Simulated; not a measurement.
# SiO2 (P4_2/mnm): optical mode 2 B1u against strain, fitted and tested on a withheld row

System: SiO2 (P4_2/mnm), 4 O and 2 Si in the cell. From the study “SiO2 (P4_2/mnm): modes against biaxial strain in the (001) plane, that of a and b”.

Method: DFT LDA, scalar-relativistic, plane waves, PAW; PAW set soft_1. Settings shared by all rows: cutoff 420 eV. These are harmonic frequencies at zero temperature: anharmonic shifts, linewidths and thermal expansion are left out. The PAW files were made for PBE; the program adapts parts of them to the functional of the run, but their partial waves stay those of PBE, an approximation that was not tested in this session. Only the zone centre was solved, so an instability at another wavevector cannot show here.

Without the LO-TO term; optical modes are counted from below at rest and tracked from member to member by their patterns, and modes that stay within 0.3 cm⁻¹ of each other stand once; labels, where given, are those at rest; the 10 lowest of 11 levels; the edges not held and the atoms are relaxed in each cell.

The table, with one value held back:

| strain (%) | optical mode 2 B1u (cm⁻¹) |
| --- | --- |
| -4 | 387.09 |
| -3 | 387.25 |
| -2 | 386.70 |
| -1 | 385.50 |
| 0 | 383.65 |
| 1 | 381.14 |
| 2 | 377.94 |
| 3 | 374.02 |
| 4 | ? |

Q: Fit the rows given and predict the optical mode 2 B1u at strain = 4 %.

**Law.** A mode that keeps its pattern shifts smoothly with strain, linearly at first; a cubic holds the slope and its change. In symbols, ω = c0 + c1 x + c2 x² + c3 x³, x in %, with optical mode 2 B1u in cm⁻¹.

**Fit.** Least squares on 8 rows gives c0 = 383.661, c1 = -2.189, c2 = -0.33696 and c3 = -0.0011869.

| strain (%) | computed | fit | computed − fit |
| --- | --- | --- | --- |
| -4 | 387.09 | 387.102 | -0.012 |
| -3 | 387.25 | 387.227 | 0.023 |
| -2 | 386.70 | 386.701 | -0.001 |
| -1 | 385.50 | 385.514 | -0.014 |
| 0 | 383.65 | 383.661 | -0.011 |
| 1 | 381.14 | 381.134 | 0.006 |
| 2 | 377.94 | 377.926 | 0.014 |
| 3 | 374.02 | 374.029 | -0.009 |

At zero strain the mode shifts by -2.19 cm⁻¹, or -0.571 %, for each percent of strain.

**Prediction.** At strain = 4 % the law predicts 369.438 cm⁻¹. The computed value is 369.36 cm⁻¹, 0.078 below the prediction (under 0.1 % of it). The row lies beyond the fitted rows, so this is an extrapolation. The miss is 6.1 times the rms residual of the fit, 0.013.

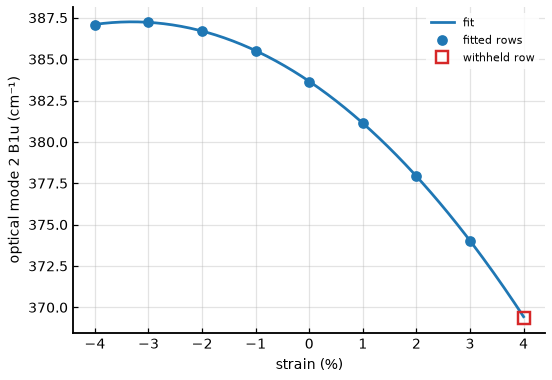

The rows, the fitted law and the withheld row.

Measured cost of this study's runs, whether or not they are used above (LDA, SiO2, 6 atoms, cutoff 420 eV), all on 8 threads of Arm Neoverse V2, shared host:

| run | k-mesh | runs | wall time |
| --- | --- | --- | --- |
| cell relaxation | 6×6×8 | 2 | 2.9 to 3.3 s each |
| cell relaxation | 8×8×8 | 9 | 2.9 to 5.3 s each |
| DFPT phonons | 8×8×8 | 9 | 29 to 33 s each |

[Hosts, paths, dates, database ids (printed as entryN), source tags and the programs' standing remarks are cut or masked in the printed files.]
